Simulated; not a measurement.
# Counting the atoms in a cell of HfO₂

HfO₂, tetragonal, space group P4₂/mnm (No. 136); a = 4.831 Å and c = 3.210 Å. The picture shows the structure after relaxing cell and atoms with PBEsol.

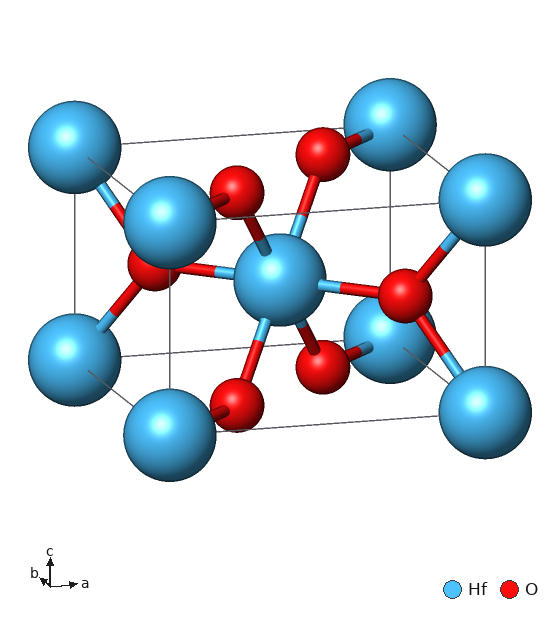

An atom on a face belongs half to this cell, one on an edge a quarter and one at a corner an eighth, since the neighbouring cells share it. That gives:

| element | place | drawn | share of each | atoms |
| --- | --- | --- | --- | --- |
| Hf | at a corner | 8 | 1/8 | 1 |
| Hf | inside | 1 | 1 | 1 |
| O | on a face | 4 | 1/2 | 2 |
| O | inside | 2 | 1 | 2 |

So the cell holds 2 Hf and 4 O, which is two formula units of HfO₂.

Its volume is 74.91 Å³ and the atoms in it weigh 420.98 u, so the density is 420.98 × 1.6605 / 74.91 = 9.33 g/cm³.

HfO₂ normally takes another structure (P2₁/c).

Run time: 18 s on 4 threads of Arm Neoverse N1, shared host (cell relaxation, PBEsol, HfO2, 6 atoms, k-mesh 4×4×6, cutoff 600 eV).
